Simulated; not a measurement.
# CrBr₂: which moments are parallel?

CrBr₂ in the monoclinic space group C2/m. Collinear spins, PBE+U. Red arrows stand for moments up, blue ones for moments down; the arrows' direction in space is only a way to draw them. Other atoms are drawn small. Thin lines mark a cell that repeats in the calculation.

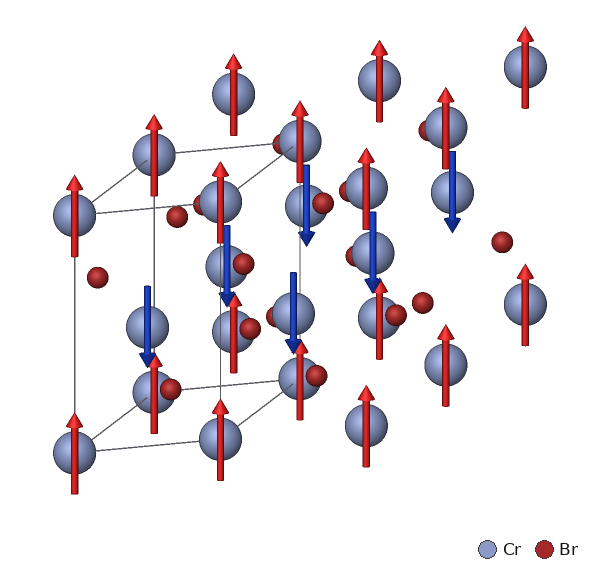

The Cr atoms carry 3.58 μB each, as the program attributes them to the atoms. Counted once each, as many moments point up as down, so the order is antiferromagnetic; the picture shows some atoms more than once. Seen from any one Cr atom, both Cr at 3.66 Å are antiparallel; of the 4 Cr at 4.17 Å, 2 are parallel and 2 antiparallel; both Cr at 6.51 Å are parallel. One run doesn't tell whether another order has a lower energy.

Measured cost: 13 s on 4 threads of Arm Neoverse N1, shared host (SCF, PBE+U, spin-polarised, CrBr2, 6 atoms, k-mesh 8×4×4, cutoff 420 eV).
